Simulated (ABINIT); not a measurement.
AgCl: effective mass calculation (part 1 of 2)

AgCl (Pm-3m, 2 atoms in the cell), computed with Kohn-Sham DFT of a periodic cell, PBEsol, unnamed-code PAW PBE default generated set, frozen core, no spin polarisation (ABINIT 10.8.3).

The structure derives from a Materials Project entry.

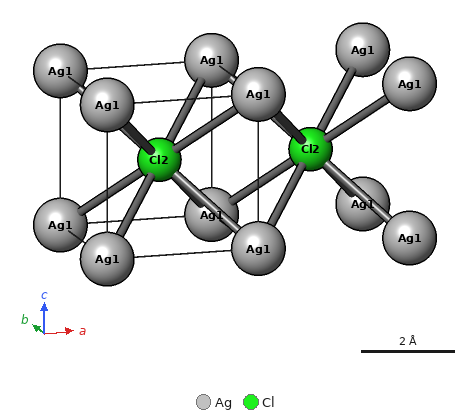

*The input geometry (ball-and-stick view of the cell of the calculation, repeated 2 × 1 × 1, seen slightly off an axis; atoms are numbered from 1 in the order of the input).*

Near neighbours in the crystal (not all of them lie inside the picture): Ag has 8 Cl at 2.97 Å; Cl has 8 Ag at 2.97 Å.

## The input
```
# Datasets
ndtset 3

# Pseudopotentials
pp_dirpath "./"
pseudos "Ag.GGA_PBE-dft.xml, Cl.GGA_PBE-dft.xml"

# Structure
acell 3.433973 3.433973 3.433973 Angstrom
rprim
     1.0000000000     0.0000000000     0.0000000000
     0.0000000000     1.0000000000     0.0000000000
     0.0000000000     0.0000000000     1.0000000000
ntypat 2
znucl 47 17
natom 2
typat 1 2
xred
            0.0            0.0            0.0
            1/2            1/2            1/2

# Plane-wave basis
ecut 15.4
pawecutdg 30.8
pawxcdev 0

# Exchange and correlation
ixc -116133

# Bands and occupations
occopt 1

# SCF cycle
nstep 80
diemac 6.0

# Output
iomode 3
prteig 0
prtebands 0

# Dataset 1: ground state
kptopt1 1
ngkpt1 6 6 6
nshiftk1 1
shiftk1 0.0 0.0 0.0
nband1 13
tolvrs1 1.0e-11
prtden1 1
prtwf1 0

# Datasets 2 and 3: the band edges
kptopt2 0
nkpt2 2
kpt2
  1/2 0.0 0.0
  0.0 0.0 0.0
istwfk2 2*1
nband2 18
getden2 1
kptopt3 0
nkpt3 2
kpt3
  1/2 0.0 0.0
  0.0 0.0 0.0
istwfk3 2*1
nband3 18
getden3 1

# Dataset 2: bands at fixed density
iscf2 -2
nbdbuf2 2
tolwfr2 1.0e-20
nstep2 200

# Dataset 3: effective masses
iscf3 -3
getwfk3 2
rfelfd3 2
rfdir3 1 1 1
nqpt3 1
qpt3 0.0 0.0 0.0
tolwfr3 1.0e-20
nbdbuf3 2
nstep3 200
efmas3 1
efmas_bands3 12 13 14 14
efmas_calc_dirs3 1
efmas_n_dirs3 5
efmas_dirs3
  1 0 0
  0 1 0
  0 0 1
  1 1 0
  1 1 1
efmas_ntheta3 40
prtwf3 0
prtden3 0
prtpot3 0
```

Machine: 1 thread of Arm Neoverse V2, 24 GiB of memory available, shared host.

Launched with:
```bash
abinit run.abi > log 2>&1
```

## Output
```
.Version 10.8.3 of ABINIT
 DATASET    1 : space group Pm -3 m (#221); Bravais cP (primitive cubic)
================================================================================
 Values of the parameters that define the memory need for DATASET  1.
     intxc =       0    ionmov =       0      iscf =      17    lmnmax =      26
     lnmax =       8     mgfft =      24  mpssoang =       4    mqgrid =    3001
     natom =       2  nloc_mem =       2    nspden =       1   nspinor =       1
    nsppol =       1      nsym =      48    n1xccc =       1    ntypat =       2
    occopt =       1   xclevel =       2
       mpw =         802          nfft =       13824          nkpt =          20
 PAW method is used; the additional fine FFT grid is defined by:
   mgfftf=        36    nfftf =     46656
================================================================================
================================================================================

 DATASET    2 : space group Pm -3 m (#221); Bravais cP (primitive cubic)
================================================================================
 Values of the parameters that define the memory need for DATASET  2.
     intxc =       0    ionmov =       0      iscf =      -2    lmnmax =      26
     lnmax =       8     mgfft =      24  mpssoang =       4    mqgrid =    3001
     natom =       2  nloc_mem =       2    nspden =       1   nspinor =       1
    nsppol =       1      nsym =      48    n1xccc =       1    ntypat =       2
    occopt =       1   xclevel =       2
       mpw =         804          nfft =       13824          nkpt =           2
 PAW method is used; the additional fine FFT grid is defined by:
   mgfftf=        36    nfftf =     46656
================================================================================
================================================================================

 DATASET    3 : space group Pm -3 m (#221); Bravais cP (primitive cubic)
================================================================================
 Values of the parameters that define the memory need for DATASET  3 (RF).
     intxc =       0      iscf =      -3    lmnmax =      26     lnmax =       8
     mgfft =      24  mpssoang =       4    mqgrid =    3001     natom =       2
  nloc_mem =       2    nspden =       1   nspinor =       1    nsppol =       1
      nsym =      48    n1xccc =       1    ntypat =       2    occopt =       1
   xclevel =       2
      nfft =       13824          nkpt =           2
================================================================================
================================================================================

--------------------------------------------------------------------------------
------------- Echo of variables that govern the present computation ------------
--------------------------------------------------------------------------------
 -outvars: echo values of preprocessed input variables --------
            acell      6.4892684938E+00  6.4892684938E+00  6.4892684938E+00 Bohr
              amu      1.07868200E+02  3.54527000E+01
           diemac      6.00000000E+00
             ecut      1.54000000E+01 Hartree
           getden1          0
           getden2          1
           getden3          1
           getwfk1          0
           getwfk2          0
           getwfk3          2
             iscf1         17
             iscf2         -2
             iscf3         -3
              ixc     -116133
           jdtset        1    2    3
           kptopt1          1
           kptopt2          0
           kptopt3          0
         kptrlatt        6    0    0      0    6    0      0    0    6
          kptrlen1     3.89356110E+01
          kptrlen2     3.00000000E+01
          kptrlen3     3.00000000E+01
            natom           2
            nband1         13
            nband2         18
            nband3         18
           nbdbuf1          0
           nbdbuf2          2
           nbdbuf3          2
           ndtset           3
            ngfft          24      24      24
          ngfftdg          36      36      36
             nkpt1         20
             nkpt2          2
             nkpt3          2
             nqpt1          0
             nqpt2          0
             nqpt3          1
            nstep1         80
            nstep2        200
            nstep3        200
             nsym          48
           ntypat           2
        optdriver1          0
        optdriver2          0
        optdriver3          1
        pawecutdg      3.08000000E+01 Hartree
         pawxcdev           0
           prtden1          1
           prtden2          1
           prtden3          0
        prtebands           0
           prteig           0
            prtwf1          0
            prtwf2          1
            prtwf3          0
           rfelfd1          0
           rfelfd2          0
           rfelfd3          2
           shiftk1     0.00000000E+00  0.00000000E+00  0.00000000E+00
           shiftk2     5.00000000E-01  5.00000000E-01  5.00000000E-01
           shiftk3     5.00000000E-01  5.00000000E-01  5.00000000E-01
          spgroup         221
           tolvrs1     1.00000000E-11
           tolvrs2     0.00000000E+00
           tolvrs3     0.00000000E+00
           tolwfr1     0.00000000E+00
           tolwfr2     1.00000000E-20
           tolwfr3     1.00000000E-20
            typat      1  2
           useylm           1
           xangst      0.0000000000E+00  0.0000000000E+00  0.0000000000E+00
                       1.7169865000E+00  1.7169865000E+00  1.7169865000E+00
            xcart      0.0000000000E+00  0.0000000000E+00  0.0000000000E+00
                       3.2446342469E+00  3.2446342469E+00  3.2446342469E+00
             xred      0.0000000000E+00  0.0000000000E+00  0.0000000000E+00
                       5.0000000000E-01  5.0000000000E-01  5.0000000000E-01
            znucl       47.00000   17.00000

================================================================================

 chkinp: Checking input parameters for consistency, jdtset=   1.

 chkinp: Checking input parameters for consistency, jdtset=   2.

 chkinp: Checking input parameters for consistency, jdtset=   3.

================================================================================
== DATASET  1 ==================================================================

--- !DatasetInfo
iteration_state: {dtset: 1, }
dimensions: {natom: 2, nkpt: 20, mband: 13, nsppol: 1, nspinor: 1, nspden: 1, mpw: 802, }
cutoff_energies: {ecut:  15.4, pawecutdg:  30.8, }
electrons: {nelect:   2.60000000E+01, charge:   0.00000000E+00, occopt:   1.00000000E+00, tsmear:   1.00000000E-02, }
meta: {optdriver: 0, ionmov: 0, optcell: 0, iscf: 17, paral_kgb: 0, }
...

 Real(R)+Recip(G) space primitive vectors, cartesian coordinates (Bohr,Bohr^-1):
 R(1)=  6.4892685  0.0000000  0.0000000  G(1)=  0.1541006  0.0000000  0.0000000
 R(2)=  0.0000000  6.4892685  0.0000000  G(2)=  0.0000000  0.1541006  0.0000000
 R(3)=  0.0000000  0.0000000  6.4892685  G(3)=  0.0000000  0.0000000  0.1541006
 Unit cell volume ucvol=  2.7326703E+02 bohr^3
 Angles (23,13,12)=  9.00000000E+01  9.00000000E+01  9.00000000E+01 degrees

 Coarse grid specifications (used for wave-functions):

 getcut: wavevector=  0.0000  0.0000  0.0000  ngfft=  24  24  24
         ecut(hartree)=     15.400   => boxcut(ratio)=   2.09358

 Fine grid specifications (used for densities):

 getcut: wavevector=  0.0000  0.0000  0.0000  ngfft=  36  36  36
         ecut(hartree)=     30.800   => boxcut(ratio)=   2.22058

 getcut : COMMENT -
  Note that boxcut > 2.2 ; recall that boxcut=Gcut(box)/Gcut(sphere) = 2
  is sufficient for exact treatment of convolution.
  Such a large boxcut is a waste : you could raise ecut
  e.g. ecut=   37.968485 Hartrees makes boxcut=2

--- Pseudopotential description ------------------------------------------------
- pspini: atom type   1  psp file is ./Ag.GGA_PBE-dft.xml
 Pseudopotential format is: paw10
 basis_size (lnmax)=  8 (lmn_size= 26), orbitals=   0   0   0   1   1   2   2   3
 Spheres core radius: rc_sph= 2.63805767
 Shapefunction is NUMERIC type: directly read from atomic data file
 Radius for shape functions =  2.63805767
 Compensation charge density is not taken into account in XC energy/potential

- pspini: atom type   2  psp file is ./Cl.GGA_PBE-dft.xml
 Pseudopotential format is: paw10
 basis_size (lnmax)=  6 (lmn_size= 18), orbitals=   0   0   1   1   2   2
 Spheres core radius: rc_sph= 2.42073917
 Shapefunction is NUMERIC type: directly read from atomic data file
 Radius for shape functions =  2.42073917
 Compensation charge density is not taken into account in XC energy/potential

   1.65297656E+03                                ecore*ucvol(ha*bohr**3)
--------------------------------------------------------------------------------

================================================================================

--- !BeginCycle
iteration_state: {dtset: 1, }
solver: {iscf: 17, nstep: 80, nline: 4, wfoptalg: 10, }
tolerances: {tolvrs: 1.00E-11, }
...

     iter   Etot(hartree)      deltaE(h)  residm     nres2
 ETOT  1  -162.03494995544    -1.620E+02 2.825E+00 1.959E+01
 ETOT  2  -163.14654254541    -1.112E+00 3.226E-02 3.524E+01
 ETOT  3  -163.03912693509     1.074E-01 4.608E-03 6.082E+00
 ETOT  4  -163.02229559904     1.683E-02 9.399E-04 1.325E+00
 ETOT  5  -163.01879248531     3.503E-03 3.430E-04 2.575E-01
 ETOT  6  -163.01794303682     8.494E-04 8.751E-05 1.919E-03
 ETOT  7  -163.01795913642    -1.610E-05 4.628E-07 2.498E-03
 ETOT  8  -163.01795110247     8.034E-06 8.400E-07 2.828E-04
 ETOT  9  -163.01795080359     2.989E-07 4.048E-07 7.500E-05
 ETOT 10  -163.01795035633     4.473E-07 1.877E-08 5.346E-06
 ETOT 11  -163.01795032832     2.801E-08 2.246E-09 9.882E-07
 ETOT 12  -163.01795032349     4.829E-09 2.162E-09 1.993E-07
 ETOT 13  -163.01795032267     8.164E-10 8.761E-11 6.825E-08
 ETOT 14  -163.01795032245     2.186E-10 9.854E-11 1.409E-08
 ETOT 15  -163.01795032235     1.015E-10 9.888E-12 1.165E-09
 ETOT 16  -163.01795032235     2.501E-12 7.606E-13 7.942E-11
 ETOT 17  -163.01795032235     2.274E-12 1.108E-13 3.925E-12

 At SCF step   17       nres2   =  3.92E-12 < tolvrs=  1.00E-11 =>converged.

 Cartesian components of stress tensor (hartree/bohr^3)
  sigma(1 1)=  1.56250251E-04  sigma(3 2)=  0.00000000E+00
  sigma(2 2)=  1.56250251E-04  sigma(3 1)=  0.00000000E+00
  sigma(3 3)=  1.56250251E-04  sigma(2 1)=  0.00000000E+00

--- !ResultsGS
iteration_state: {dtset: 1, }
comment   : Summary of ground state results
lattice_vectors:
- [  6.4892685,   0.0000000,   0.0000000, ]
- [  0.0000000,   6.4892685,   0.0000000, ]
- [  0.0000000,   0.0000000,   6.4892685, ]
lattice_lengths: [   6.48927,    6.48927,    6.48927, ]
lattice_angles: [ 90.000,  90.000,  90.000, ] # degrees, (23, 13, 12)
lattice_volume:   2.7326703E+02
convergence: {deltae:  2.274E-12, res2:  3.925E-12, residm:  1.108E-13, diffor: null, }
etotal    :  -1.63017950E+02
entropy   :   0.00000000E+00
fermie    :   7.28086345E-02
cartesian_stress_tensor: # hartree/bohr^3
- [  1.56250251E-04,   0.00000000E+00,   0.00000000E+00, ]
- [  0.00000000E+00,   1.56250251E-04,   0.00000000E+00, ]
- [  0.00000000E+00,   0.00000000E+00,   1.56250251E-04, ]
pressure_GPa:  -4.5970E+00
xred      :
- [  0.0000E+00,   0.0000E+00,   0.0000E+00, Ag]
- [  5.0000E-01,   5.0000E-01,   5.0000E-01, Cl]
cartesian_forces: # hartree/bohr
- [ -0.00000000E+00,  -0.00000000E+00,  -0.00000000E+00, ]
- [ -0.00000000E+00,  -0.00000000E+00,  -0.00000000E+00, ]
force_length_stats: {min:   0.00000000E+00, max:   0.00000000E+00, mean:   0.00000000E+00, }
...

 Integrated electronic density in atomic spheres:
 ------------------------------------------------
 Atom  Sphere_radius  Integrated_density
    1        2.63806         17.76230383
    2        2.42074          6.12075724

================================================================================

 ----iterations are completed or convergence reached----

 Mean square residual over all n,k,spin=   16.869E-15; max=  11.085E-14
 reduced coordinates (array xred) for    2 atoms
       0.000000000000      0.000000000000      0.000000000000
       0.500000000000      0.500000000000      0.500000000000
 rms dE/dt=  0.0000E+00; max dE/dt=  0.0000E+00; dE/dt below (all hartree)
    1       0.000000000000      0.000000000000      0.000000000000
    2       0.000000000000      0.000000000000      0.000000000000

 cartesian coordinates (angstrom) at end:
    1      0.00000000000000     0.00000000000000     0.00000000000000
    2      1.71698650000000     1.71698650000000     1.71698650000000

 cartesian forces (hartree/bohr) at end:
    1     -0.00000000000000    -0.00000000000000    -0.00000000000000
    2     -0.00000000000000    -0.00000000000000    -0.00000000000000
 frms,max,avg= 0.0000000E+00 0.0000000E+00   0.000E+00  0.000E+00  0.000E+00 h/b

 cartesian forces (eV/Angstrom) at end:
    1     -0.00000000000000    -0.00000000000000    -0.00000000000000
    2     -0.00000000000000    -0.00000000000000    -0.00000000000000
 frms,max,avg= 0.0000000E+00 0.0000000E+00   0.000E+00  0.000E+00  0.000E+00 e/A
 length scales=  6.489268493762  6.489268493762  6.489268493762 bohr
              =  3.433973000000  3.433973000000  3.433973000000 angstroms
 Fermi (or HOMO) energy (hartree) =   0.07281   Average Vxc (hartree)=  -0.38962
 Eigenvalues (hartree) for nkpt=  20  k points:
 kpt#   1, nband= 13, wtk=  0.00463, kpt=  0.0000  0.0000  0.0000 (reduced coord)
  -3.21725   -1.87758   -1.87758   -1.87758   -0.46276   -0.02860   -0.02860    0.00657
   0.00657    0.00657    0.01683    0.01683    0.01683
 prteigrs : prtvol=0 or 1, do not print more k-points.

--- !EnergyTerms
iteration_state     : {dtset: 1, }
comment             : Components of total free energy in Hartree
kinetic             :  2.52465134400185E+01
hartree             :  4.96722465166927E+01
xc                  : -1.05324084086021E+01
Ewald energy        : -1.06067959427003E+02
psp_core            :  6.04894261689785E+00
local_psp           : -1.19287810812452E+02
PAW spherical_terms : -8.09747453729821E+00
total_energy        : -1.63017950611746E+02
total_energy_eV     : -4.43594441912448E+03
...

--- !EnergyTermsDC
iteration_state     : {dtset: 1, }
comment             : '"Double-counting" decomposition of free energy'
band_energy         : -1.87144144549931E+01
Ewald energy        : -1.06067959427003E+02
psp_core            :  6.04894261689785E+00
xc_dc               : -4.72815161898561E+01
PAW spherical_terms :  2.99699713260862E+00
total_energy_dc     : -1.63017950322346E+02
total_energy_dc_eV  : -4.43594441124949E+03
...

--- !EnergyTermsWithPAWCore
iteration_state     : {dtset: 1, }
comment             : 'Components of total free energy, including PAW core contributions'
Total energy        : -5.63280571208921E+03
Total energy DC     : -5.63280571179981E+03
Total energy (eV)   : -1.53276451880228E+05
Total energy DC (eV): -1.53276451872353E+05
...
```

Timing: the ABINIT run behind this (2 atoms in its input) took 53 s of wall time on one thread of Arm Neoverse V2. The machine was shared with other jobs.
